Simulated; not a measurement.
# Li6Be2Nb: what a guessed cell relaxes into, part 2 of 3

The task: take a trial cell of Li6Be2Nb to zero force and stress.

DFT PBE, scalar-relativistic, plane waves, PAW. The steps go on from the part before.

## 3. Rough relaxation on the coarse mesh

input.yaml

```yaml
crystal:
  lattice:
    - [0.0, 3.59884255, 3.59884255]
    - [3.59884255, 0.0, 3.59884255]
    - [3.59884255, 3.59884255, 0.0]
  atoms:
    - { symbol: Li, position: [0.2150038, 0.7849962, 0.2150038] }
    - { symbol: Li, position: [0.2150038, 0.7849962, 0.7849962] }
    - { symbol: Li, position: [0.7849962, 0.2150038, 0.2150038] }
    - { symbol: Li, position: [0.7849962, 0.7849962, 0.2150038] }
    - { symbol: Li, position: [0.2150038, 0.2150038, 0.7849962] }
    - { symbol: Li, position: [0.7849962, 0.2150038, 0.7849962] }
    - { symbol: Be, position: [0.25, 0.25, 0.25] }
    - { symbol: Be, position: [0.75, 0.75, 0.75] }
    - { symbol: Nb, position: [0.0, 0.0, 0.0] }
basis:
  ecutwfc: 420
kpoints:
  mp_grid: { grid: [4, 4, 4] }
hamiltonian:
  xc: pbe
scf:
  occupations: { method: gaussian, width: 0.1 }
  lower_state_search: "off"
output:
  forces: true
  stress: true
  eigenvalues: true
relax:
  adjacent_minimum: "off"
  f_tol: 0.04
  max_steps: 70
  cell: { stress_tol: 0.4 }
```

On the command line:

```console
$ dft run input.yaml --threads 1 --pin off --max-ram 2048MiB --backend cpu --events-out ev --progress --plain --runs-dir out
```

Log:

```text
Warning: RAYON_NUM_THREADS=1 ignored (pool sized by the plan → 1); use --threads N
Engine: dft, aarch64-unknown-linux-gnu
Pseudopotentials: kind: paw
Pseudopotential: Li, paw, valence charge 3, recommended cutoff 420 eV (normal), Li.paw
Pseudopotential: Be, paw, valence charge 2, recommended cutoff 420 eV (normal), Be.paw
Pseudopotential: Nb, paw, valence charge 13, recommended cutoff 420 eV (normal), Nb.paw
Functional definition: PBE
  parameter kappa = 0.804
  parameter beta = 0.06672455060314922
  exchange = pbe_x(kappa = kappa, mu = beta*pi^2/3)
  correlation = pbe_c(beta = beta)
Crystal: 9 atoms, lattice volume = 93.222 Å³
Basis set: ecut = 420 eV, 1837 PW (Γ), exchange–correlation on 72×72×72 points (8 copies of the dense FFT grid, shifted against one another)
Bands: 27, of which v1, the nominal top of the filled ones, is band 18 counted from 1 (17 counted from 0)
Symmetry: 48 space group operations
Space group: Fm-3m (ITA 225), of the structure as read, at distance tolerance 4.5e-5 Å
k-points: 8 of 64
Non-local potential: Li, projectors of the file, l = 0: 3, l = 1: 2, l = 2: 1
Non-local potential: Be, projectors of the file, l = 0: 2, l = 1: 2, l = 2: 1
Non-local potential: Nb, projectors of the file, l = 0: 3, l = 1: 2, l = 2: 2, l = 3: 1
PAW form: soft (Blöchl's): semilocal exchange-correlation on the pseudo side does not see the compensation charge
PAW one-centre angular grid: Li, 110 points (default); XC on 64 Gauss nodes
PAW one-centre angular grid: Be, 110 points (default); XC on 64 Gauss nodes
PAW one-centre angular grid: Nb, 590 points (default); XC on 64 Gauss nodes
Initial density: superposition of atomic densities (neutral atoms: chi_scale 0, normalization atom), corrected by the library's trained network
Initial wavefunctions: pseudopotential atomic-orbital guess
Functional: x = pbe(κ = 0.804, μ = 0.2195149727645171), c = pbe(β = 0.06672455060314922)
SCF iter   1: F=—  HF=-5935.722693 eV  |F-HF|=—  |Δ(HF+E_count)|=         —  Δρ=4.05e-2  dr2=3.48e0  ethr=1.77e-3  ⟨swp⟩=7.5  Hψ=1165  notcnv=0
preconditioner: auto → none  [insulator: Δε(μ)=0.267 eV  Ē_g=6.304 eV  σ=0.100 eV  W_gap=0.65  n_scr=14 (ndim 8)  ℏωp=14.9 eV  f_vac=0.000  D(μ)=4.44/eV (n_scr^D=50)  ε∞_Penn≈6.6]
SCF iter   2: F=—  HF=-5935.182354 eV  |F-HF|=—  |Δ(HF+E_count)|=   5.40e-1  Δρ=1.01e-2  dr2=8.36e-2  ethr=1.77e-3  ⟨swp⟩=2.0  Hψ=370  notcnv=0  defer=20
SCF iter   3: F=—  HF=-5935.164937 eV  |F-HF|=—  |Δ(HF+E_count)|=   1.74e-2  Δρ=3.14e-3  dr2=4.37e-3  ethr=2.39e-4  ⟨swp⟩=1.4  Hψ=240  notcnv=0  defer=20
SCF iter   4: F=—  HF=-5935.165040 eV  |F-HF|=—  |Δ(HF+E_count)|=   1.03e-4  Δρ=6.92e-4  dr2=7.95e-4  ethr=1.25e-5  ⟨swp⟩=2.5  Hψ=335  notcnv=0  defer=20
SCF iter   5: F=—  HF=-5935.165020 eV  |F-HF|=—  |Δ(HF+E_count)|=   1.99e-5  Δρ=3.82e-4  dr2=2.59e-4  ethr=2.27e-6  ⟨swp⟩=1.2  Hψ=198  notcnv=0  defer=20
SCF iter   6: F=—  HF=-5935.164998 eV  |F-HF|=—  |Δ(HF+E_count)|=   2.28e-5  Δρ=8.81e-5  dr2=1.37e-5  ethr=7.41e-7  ⟨swp⟩=1.0  Hψ=196  notcnv=0  defer=20
SCF iter   7: F=—  HF=-5935.165005 eV  |F-HF|=—  |Δ(HF+E_count)|=   7.58e-6  Δρ=6.85e-6  dr2=2.24e-8  ethr=2.86e-10  ⟨swp⟩=9.8  Hψ=1158  notcnv=0
SCF iter   8: F=—  HF=-5935.165005 eV  |F-HF|=—  |Δ(HF+E_count)|=   1.85e-8  Δρ=9.82e-6  dr2=1.54e-7  ethr=6.41e-11  ⟨swp⟩=2.0  Hψ=248  notcnv=0  recentre
SCF iter   9: F=-5935.165005 eV  HF=-5935.165005 eV  |F-HF|=5.28e-11  |Δ(HF+E_count)|=   1.30e-8  Δρ=7.13e-7  dr2=2.37e-10  ethr=6.41e-11  ⟨swp⟩=2.0  Hψ=592  notcnv=0
SCF 1 converged in 9 iterations: F = -5935.165005 eV  dr2 = 2.37e-10
relax step   1: F+E_penalty+E_count = -5935.16500513 eV  Δ(F+E_penalty+E_count) = +0.000e0 eV  max|allowed force component| = 1.291e1 eV/Å  Δτ_max = 0.0000 Å  P = +65.585 GPa  Ω = 93.222 Å³  (9 SCF iters, dr2 threshold 1.00e-7 eV, accepted)
Crystal: 9 atoms, lattice volume = 88.431 Å³
Basis set: ecut = 420 eV, 1759 PW (Γ), exchange–correlation on 72×72×72 points (8 copies of the dense FFT grid, shifted against one another)
Initial density: handed on by an earlier stage of this run
Initial wavefunctions: those handed on with the density
SCF iter   1: F=—  HF=-5943.491078 eV  |F-HF|=—  |Δ(HF+E_count)|=         —  Δρ=6.10e-2  dr2=9.12e0  ethr=3.10e-3  ⟨swp⟩=6.2  Hψ=955  notcnv=0
preconditioner: auto → Kerker (q_TF=auto, 2.338 Å⁻¹)  [metal: Δε(μ)=0.033 eV  Ē_g=6.181 eV  σ=0.100 eV  W_gap=0.19  n_scr=14 (ndim 8)  ℏωp=15.3 eV  f_vac=0.000  D(μ)=6.56/eV (n_scr^D=64)]
SCF iter   2: F=—  HF=-5942.371135 eV  |F-HF|=—  |Δ(HF+E_count)|=    1.12e0  Δρ=3.52e-2  dr2=1.71e0  ethr=3.10e-3  ⟨swp⟩=2.8  Hψ=433  notcnv=0  defer=22
preconditioner: auto → none  [insulator: Δε(μ)=0.148 eV  Ē_g=6.141 eV  σ=0.100 eV  W_gap=0.56  n_scr=14 (ndim 8)  ℏωp=15.3 eV  f_vac=0.000  D(μ)=7.90/eV (n_scr^D=112)  ε∞_Penn≈7.2]
SCF iter   3: F=—  HF=-5942.226456 eV  |F-HF|=—  |Δ(HF+E_count)|=   1.45e-1  Δρ=8.46e-3  dr2=1.82e-1  ethr=3.10e-3  ⟨swp⟩=2.2  Hψ=291  notcnv=0  defer=21
SCF iter   4: F=—  HF=-5942.223885 eV  |F-HF|=—  |Δ(HF+E_count)|=   2.57e-3  Δρ=9.08e-3  dr2=1.41e-1  ethr=5.19e-4  ⟨swp⟩=1.9  Hψ=293  notcnv=0  defer=21
SCF iter   5: F=—  HF=-5942.218714 eV  |F-HF|=—  |Δ(HF+E_count)|=   5.17e-3  Δρ=6.64e-3  dr2=7.46e-2  ethr=4.02e-4  ⟨swp⟩=1.0  Hψ=195  notcnv=0  defer=21
SCF iter   6: F=—  HF=-5942.213944 eV  |F-HF|=—  |Δ(HF+E_count)|=   4.77e-3  Δρ=2.88e-3  dr2=1.43e-2  ethr=2.13e-4  ⟨swp⟩=1.0  Hψ=195  notcnv=0  defer=21
SCF iter   7: F=—  HF=-5942.212868 eV  |F-HF|=—  |Δ(HF+E_count)|=   1.08e-3  Δρ=9.02e-4  dr2=1.40e-3  ethr=4.09e-5  ⟨swp⟩=1.0  Hψ=195  notcnv=0  defer=21
SCF iter   8: F=—  HF=-5942.212764 eV  |F-HF|=—  |Δ(HF+E_count)|=   1.04e-4  Δρ=2.93e-4  dr2=1.51e-4  ethr=4.00e-6  ⟨swp⟩=1.0  Hψ=195  notcnv=0  defer=21
SCF iter   9: F=—  HF=-5942.212787 eV  |F-HF|=—  |Δ(HF+E_count)|=   2.31e-5  Δρ=4.49e-5  dr2=3.49e-6  ethr=4.33e-7  ⟨swp⟩=1.0  Hψ=197  notcnv=0  defer=21
SCF iter  10: F=-5942.212787 eV  HF=-5942.212787 eV  |F-HF|=1.48e-9  |Δ(HF+E_count)|=   1.85e-7  Δρ=1.82e-6  dr2=2.68e-9  ethr=2.57e-9  ⟨swp⟩=9.0  Hψ=851  notcnv=0
SCF 2 converged in 10 iterations: F = -5942.212787 eV  dr2 = 2.68e-9
relax step   2: F+E_penalty+E_count = -5942.21278718 eV  Δ(F+E_penalty+E_count) = -7.048e0 eV  max|allowed force component| = 9.064e0 eV/Å  Δτ_max = 0.1370 Å  P = +55.796 GPa  Ω = 88.431 Å³  energy of the carried Pulay correction = +1.583e-3 eV  (10 SCF iters, dr2 threshold 9.00e-7 eV, accepted)
Crystal: 9 atoms, lattice volume = 102.593 Å³
Basis set: ecut = 420 eV, 1989 PW (Γ), exchange–correlation on 72×72×72 points (8 copies of the dense FFT grid, shifted against one another)
SCF iter   1: F=—  HF=-5956.608599 eV  |F-HF|=—  |Δ(HF+E_count)|=         —  Δρ=9.06e-2  dr2=2.83e1  ethr=3.10e-3  ⟨swp⟩=7.0  Hψ=970  notcnv=0
preconditioner: auto → none  [insulator: Δε(μ)=0.217 eV  Ē_g=5.410 eV  σ=0.100 eV  W_gap=0.72  n_scr=14 (ndim 8)  ℏωp=14.2 eV  f_vac=0.000  D(μ)=3.96/eV (n_scr^D=26)  ε∞_Penn≈7.9]
SCF iter   2: F=—  HF=-5952.503374 eV  |F-HF|=—  |Δ(HF+E_count)|=    4.11e0  Δρ=3.84e-2  dr2=3.33e0  ethr=3.10e-3  ⟨swp⟩=3.9  Hψ=518  notcnv=0  defer=21
SCF iter   3: F=—  HF=-5952.375810 eV  |F-HF|=—  |Δ(HF+E_count)|=   1.28e-1  Δρ=2.40e-2  dr2=1.74e0  ethr=3.10e-3  ⟨swp⟩=2.0  Hψ=324  notcnv=0  defer=21
SCF iter   4: F=—  HF=-5952.253426 eV  |F-HF|=—  |Δ(HF+E_count)|=   1.22e-1  Δρ=1.18e-2  dr2=2.91e-1  ethr=3.10e-3  ⟨swp⟩=2.0  Hψ=249  notcnv=0  defer=21
SCF iter   5: F=—  HF=-5952.245806 eV  |F-HF|=—  |Δ(HF+E_count)|=   7.62e-3  Δρ=9.68e-3  dr2=2.00e-1  ethr=8.31e-4  ⟨swp⟩=1.0  Hψ=238  notcnv=0  defer=21
SCF iter   6: F=—  HF=-5952.240319 eV  |F-HF|=—  |Δ(HF+E_count)|=   5.49e-3  Δρ=6.68e-3  dr2=1.08e-1  ethr=5.70e-4  ⟨swp⟩=1.0  Hψ=195  notcnv=0  defer=21
SCF iter   7: F=—  HF=-5952.234967 eV  |F-HF|=—  |Δ(HF+E_count)|=   5.35e-3  Δρ=2.83e-3  dr2=1.99e-2  ethr=3.10e-4  ⟨swp⟩=1.0  Hψ=195  notcnv=0  defer=21
SCF iter   8: F=—  HF=-5952.233846 eV  |F-HF|=—  |Δ(HF+E_count)|=   1.12e-3  Δρ=5.23e-4  dr2=6.49e-4  ethr=5.68e-5  ⟨swp⟩=1.0  Hψ=195  notcnv=0  defer=21
SCF iter   9: F=—  HF=-5952.233869 eV  |F-HF|=—  |Δ(HF+E_count)|=   2.33e-5  Δρ=1.56e-5  dr2=5.65e-7  ethr=2.57e-9  ⟨swp⟩=9.8  Hψ=1127  notcnv=0
SCF iter  10: F=-5952.233869 eV  HF=-5952.233869 eV  |F-HF|=5.75e-8  |Δ(HF+E_count)|=   3.42e-8  Δρ=5.86e-6  dr2=6.99e-8  ethr=1.61e-9  ⟨swp⟩=2.0  Hψ=583  notcnv=0
SCF 3 converged in 10 iterations: F = -5952.233869 eV  dr2 = 6.99e-8
relax step   3: F+E_penalty+E_count = -5952.23386888 eV  Δ(F+E_penalty+E_count) = -1.002e1 eV  max|allowed force component| = 3.882e0 eV/Å  Δτ_max = 0.1832 Å  P = +22.824 GPa  Ω = 102.593 Å³  energy of the carried Pulay correction = -2.871e-3 eV  (10 SCF iters, dr2 threshold 9.00e-7 eV, accepted)
[... 14 lines left out ...]
relax step   4: F+E_penalty+E_count = -5955.82387766 eV  Δ(F+E_penalty+E_count) = -3.590e0 eV  max|allowed force component| = 1.182e0 eV/Å  Δτ_max = 0.1492 Å  P = +9.976 GPa  Ω = 115.461 Å³  energy of the carried Pulay correction = -6.397e-3 eV  (10 SCF iters, dr2 threshold 9.00e-7 eV, accepted)
[... 12 lines left out ...]
relax step   5: F+E_penalty+E_count = -5956.70536993 eV  Δ(F+E_penalty+E_count) = -8.815e-1 eV  max|allowed force component| = 2.950e-1 eV/Å  Δτ_max = 0.0519 Å  P = +3.221 GPa  Ω = 131.909 Å³  energy of the carried Pulay correction = -1.033e-2 eV  (8 SCF iters, dr2 threshold 9.00e-7 eV, accepted)
[... 11 lines left out ...]
relax step   6: F+E_penalty+E_count = -5956.84209619 eV  Δ(F+E_penalty+E_count) = -1.367e-1 eV  max|allowed force component| = 8.778e-2 eV/Å  Δτ_max = 0.0141 Å  P = +0.684 GPa  Ω = 142.183 Å³  energy of the carried Pulay correction = -1.251e-2 eV  (6 SCF iters, dr2 threshold 9.00e-7 eV, accepted)
[... 12 lines left out ...]
relax step   7: F+E_penalty+E_count = -5956.85067574 eV  Δ(F+E_penalty+E_count) = -8.580e-3 eV  max|allowed force component| = 3.353e-3 eV/Å  Δτ_max = 0.0072 Å  P = +0.074 GPa  Ω = 145.138 Å³  energy of the carried Pulay correction = -1.310e-2 eV  (6 SCF iters, dr2 threshold 9.00e-7 eV, accepted)
[... 12 lines left out ...]
relax step   8: F+E_penalty+E_count = -5956.88449821 eV  Δ(F+E_penalty+E_count) = -3.382e-2 eV  max|allowed force component| = 2.469e-3 eV/Å  Δτ_max = 0.0000 Å  P = +0.415 GPa  Ω = 145.138 Å³  stress off target by 4.15e-1 GPa  SCF on the basis re-selected at this cell (its energy is not comparable with the rows above)  (7 SCF iters)
[... 13 lines left out ...]
relax step   9: F+E_penalty+E_count = -5956.88758327 eV  Δ(F+E_penalty+E_count) = -3.085e-3 eV  max|allowed force component| = 1.720e-3 eV/Å  Δτ_max = 0.0005 Å  P = +0.061 GPa  Ω = 147.322 Å³  energy of the carried Pulay correction = -1.204e-4 eV  (6 SCF iters, dr2 threshold 4.31e-7 eV, accepted)
iter 1 solved again at ethr=2.75e-6 eV; its pass at ethr=3.10e-3 eV (dr2=9.61e-4 eV) is discarded
SCF iter   1: F=—  HF=-5956.887630 eV  |F-HF|=—  |Δ(HF+E_count)|=         —  Δρ=6.41e-5  dr2=2.10e-7  ethr=2.75e-6  ⟨swp⟩=2.0  Hψ=1412  notcnv=0
eigensolver tolerance schedule: the retry pair's looser diagonalisation over-reported the residual by 4585.25 of it (diagonalisation noise at an unbounded share of the residual, at the tolerance the schedule requests for it); recorded, not acted on — ethr = c·dr2/N_el stays at c = 1.0e-1
preconditioner: auto → Kerker (q_TF=auto, 2.147 Å⁻¹)  [metal: Δε(μ)=0.049 eV  Ē_g=3.723 eV  σ=0.100 eV  W_gap=0.26  n_scr=26 (ndim 8)  ℏωp=11.8 eV  f_vac=0.000  D(μ)=19.30/eV (n_scr^D=282)]
SCF iter   2: F=—  HF=-5956.887687 eV  |F-HF|=—  |Δ(HF+E_count)|=   5.68e-5  Δρ=3.22e-5  dr2=5.42e-8  ethr=5.99e-10  ⟨swp⟩=3.0  Hψ=392  notcnv=0
SCF iter   3: F=—  HF=-5956.887695 eV  |F-HF|=—  |Δ(HF+E_count)|=   8.26e-6  Δρ=1.11e-5  dr2=6.68e-9  ethr=1.55e-10  ⟨swp⟩=2.5  Hψ=307  notcnv=0
iter 4 did not close the SCF: its close was put off for the readings that it lacked (scf_convergence_deferred on its scf_iter line)
SCF iter   4: F=-5956.887696 eV  HF=-5956.887696 eV  |F-HF|=9.09e-13  |Δ(HF+E_count)|=   1.12e-6  Δρ=2.38e-7  dr2=9.71e-11  ethr=1.91e-11  ⟨swp⟩=2.0  Hψ=270  notcnv=0
iter 5 did not close the SCF: its close was put off for the readings that it lacked (scf_convergence_deferred on its scf_iter line)
SCF iter   5: F=-5956.887696 eV  HF=-5956.887696 eV  |F-HF|=1.82e-12  |Δ(HF+E_count)|=  2.18e-11  Δρ=7.05e-8  dr2=8.44e-12  ethr=1.00e-12  ⟨swp⟩=1.0  Hψ=216  notcnv=0
SCF iter   6: F=-5956.887696 eV  HF=-5956.887696 eV  |F-HF|=9.09e-13  |Δ(HF+E_count)|=  4.55e-12  Δρ=1.03e-8  dr2=1.28e-13  ethr=1.00e-12  ⟨swp⟩=1.2  Hψ=487  notcnv=0
SCF 10 converged in 6 iterations: F = -5956.887696 eV  dr2 = 1.28e-13
relax step  10: F+E_penalty+E_count = -5956.88769626 eV  Δ(F+E_penalty+E_count) = -1.130e-4 eV  max|allowed force component| = 1.764e-3 eV/Å  Δτ_max = 0.0000 Å  P = +0.060 GPa  Ω = 147.322 Å³  stress off target by 6.02e-2 GPa  SCF on the basis re-selected at this cell (its energy is not comparable with the rows above)  (6 SCF iters)
basis re-selected at this cell: Δ(F+E_penalty+E_count) = -1.130e-4 eV, ΔP = -0.001 GPa vs the last step (what re-selecting the basis moved, of the pressure what is left beyond the Pulay correction that the steps carried, after the strain that the cell walked since its last selection, with what the two solves' SCF thresholds leave and, on support functions, any second-order correction that the steps lacked; it is no measure of the basis error at this ecutwfc). This SCF's stress stands 6.02e-2 GPa from its target on what of the cell is left free (relax.cell.stress_tol is 4.00e-1 GPa) and its largest allowed force component is 1.76e-3 eV/Å (relax.f_tol is 4.00e-2 eV/Å): within both
SCF converged after 6 iterations
Free energy (F): -5956.887696 eV
Harris-Foulkes:  -5956.887696 eV  (|F-HF|=9.09e-13)
Internal energy: -5956.791196 eV  (E = F + TS)
E sigma→0 (E₀):  -5956.839446 eV
Entropy (-TS):   -0.096500 eV (-10.722 meV/atom)
Fermi energy:    3.595876 eV
--- Per-component energies (eV) ---
  E_band       = -739.910132
  E_kinetic    = 555.297990
  E_local      = -2217.142032  (includes V_loc(G=0)·N_el)
  E_nonlocal   = -64.559100
  E_hartree    = 749.194437
  E_xc         = -269.239727
  E_vxc        = -324.161437  (∫ρ·V_xc dr)
  E_paw        = -3319.768791  (= ΣΔE_a)
  E_vpaw       = -187.734486  (= ΣTr[D̂ρ^β])
  E_aug_tail   = 0.000060  (compensation charges beyond the density's cutoff)
  E_ewald      = -1390.574033
  E_smearing   = -0.096500  (= −TS)
  E_closure    = 0.000000  (closes the sum)
  Σ components = -5956.887696   (vs F -5956.887696, Δ=0.00e0)
--- Forces (eV/Å), atoms counted from 1 ---
  atom   1  Li    -0.00000000     0.00176396    -0.00000000
  atom   2  Li    -0.00176396     0.00000000     0.00000000
  atom   3  Li     0.00176396     0.00000000    -0.00000000
  atom   4  Li     0.00000000     0.00000000    -0.00176396
  atom   5  Li    -0.00000000    -0.00000000     0.00176396
  atom   6  Li     0.00000000    -0.00176396     0.00000000
  atom   7  Be     0.00000000     0.00000000     0.00000000
  atom   8  Be    -0.00000000    -0.00000000    -0.00000000
  atom   9  Nb    -0.00000000     0.00000000    -0.00000000
  max |Σ_I F_I| component: 1.60e-17 eV/Å
--- Stress (GPa, compression-positive) ---
        0.060235      -0.000000       0.000000
       -0.000000       0.060235      -0.000000
        0.000000      -0.000000       0.060235
  P = ⅓ Tr σ = 0.0602 GPa (0.602 kbar)
--- Band table (eV; the first three rows and the last of 8) ---
  k-point 0: bands = ["-51.0500", "-42.2098", "-42.1572", "-42.1572", "-42.1572", "-42.1298", "-42.1298", "-27.1831", "-27.1831", "-27.1831", "-1.2347", "1.9955", "1.9955", "1.9955", "2.9446", "3.3205", "3.4717", "3.4717", "4.5822", "4.5822", "4.5822", "6.0004", "6.0004", "6.0004", "6.6013", "6.6013", "6.6013"]
  k-point 1: bands = ["-51.0500", "-42.2104", "-42.1565", "-42.1564", "-42.1564", "-42.1305", "-42.1305", "-27.1832", "-27.1831", "-27.1831", "-0.9316", "1.0662", "2.2203", "2.2203", "3.0920", "3.3722", "3.3722", "3.6458", "4.2355", "4.3213", "4.3213", "5.5144", "5.5907", "5.5907", "7.2617", "7.2617", "7.4838"]
  k-point 2: bands = ["-51.0500", "-42.2110", "-42.1560", "-42.1556", "-42.1556", "-42.1313", "-42.1313", "-27.1833", "-27.1831", "-27.1831", "-0.2644", "0.1267", "2.5171", "2.5171", "2.8166", "3.1479", "3.5206", "3.5206", "3.6461", "3.6461", "5.3010", "5.4903", "5.4903", "5.8885", "6.8497", "7.8618", "7.8618"]
  k-point 7: bands = ["-51.0500", "-42.2099", "-42.1573", "-42.1573", "-42.1557", "-42.1307", "-42.1298", "-27.1832", "-27.1832", "-27.1831", "0.3115", "0.3115", "1.2350", "1.6531", "3.1985", "3.1985", "3.5039", "3.5747", "3.5932", "4.5141", "5.1973", "5.4268", "5.4268", "6.1912", "7.5405", "8.1027", "8.1027"]
--- Relaxed structure (8 steps of the walk, 8 accepted, 2 SCFs on fresh bases) ---
  F+E_penalty+E_count = -5956.88769626 eV   max|allowed force component| = 1.764e-3 eV/Å   (the final SCF, on the basis selected at the relaxed cell)
  cell:  # Å, volume = 147.3217 Å³
    - [-3.87248274500065e-33, 4.191912582620049, 4.191912582620049]
    - [4.191912582620049, 2.7260240375991407e-33, 4.191912582620049]
    - [4.191912582620049, 4.191912582620049, 7.999734091646075e-33]
  atoms:
    - { symbol: Li, position: [0.29029269550449593, 0.709707304495504, 0.29029269550449593] }
    - { symbol: Li, position: [0.290292695504496, 0.7097073044955039, 0.7097073044955038] }
    - { symbol: Li, position: [0.709707304495504, 0.29029269550449593, 0.29029269550449593] }
    - { symbol: Li, position: [0.7097073044955039, 0.7097073044955039, 0.290292695504496] }
    - { symbol: Li, position: [0.29029269550449593, 0.29029269550449593, 0.709707304495504] }
    - { symbol: Li, position: [0.7097073044955039, 0.290292695504496, 0.7097073044955038] }
    - { symbol: Be, position: [0.24999999999999997, 0.24999999999999997, 0.24999999999999997] }
    - { symbol: Be, position: [0.7499999999999999, 0.7499999999999999, 0.7499999999999999] }
    - { symbol: Nb, position: [-2.0586382267036644e-19, 9.205292883634541e-20, -1.9916906420953636e-19] }
```

Run time: 23 s. Hardware: 1 thread of Arm Neoverse V1, shared host; peak memory 0.4 GiB.

Relaxation path:

| step | energy from step 1 (eV/cell) | largest force component (eV/Å) | pressure (GPa) | volume (Å³) |
| --- | --- | --- | --- | --- |
| 1 | 0.0000 | 12.9097 | 65.59 | 93.22 |
| 2 | -7.0478 | 9.0641 | 55.80 | 88.43 |
| 3 | -17.0689 | 3.8819 | 22.82 | 102.59 |
| 4 | -20.6589 | 1.1821 | 9.98 | 115.46 |
| 5 | -21.5404 | 0.2950 | 3.22 | 131.91 |
| 6 | -21.6771 | 0.0878 | 0.68 | 142.18 |
| 7 | -21.6857 | 0.0034 | 0.07 | 145.14 |
| 8 | -21.7195 | 0.0025 | 0.42 | 145.14 |
| 9 | -21.7226 | 0.0017 | 0.06 | 147.32 |
| 10 | -21.7227 | 0.0018 | 0.06 | 147.32 |

Step 1 is the start. Steps 8, 10 each repeat the geometry before them on a plane-wave basis chosen anew, so the energy can jump there without any move.

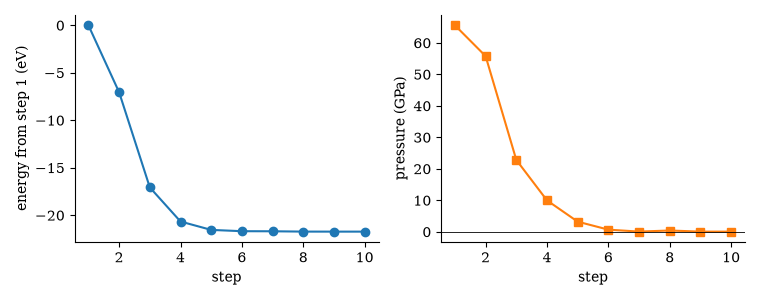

Energy and pressure along the relaxation.

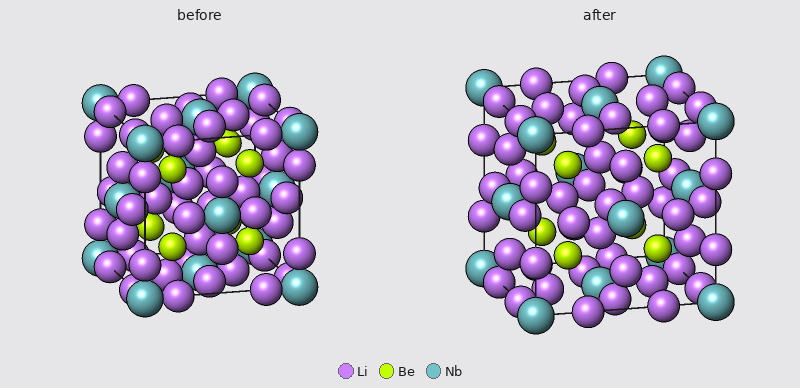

Before and after, at one scale.

Lengths and angles in the start's conventional setting:

|  | before | after | change |
| --- | --- | --- | --- |
| a (Å) | 7.198 | 8.384 | +16.5 % |
| b (Å) | 7.198 | 8.384 | +16.5 % |
| c (Å) | 7.198 | 8.384 | +16.5 % |
| volume (Å³/atom) | 10.36 | 16.37 | +58.0 % |
| shortest distance (Å) | 1.548 | 2.434 | +57.3 % |
| space group (0.01 Å) | Fm-3m | Fm-3m | same |

The run keeps the 48 symmetry operations of the start, so it could not have lowered the symmetry.

[end of part 2 of 3]
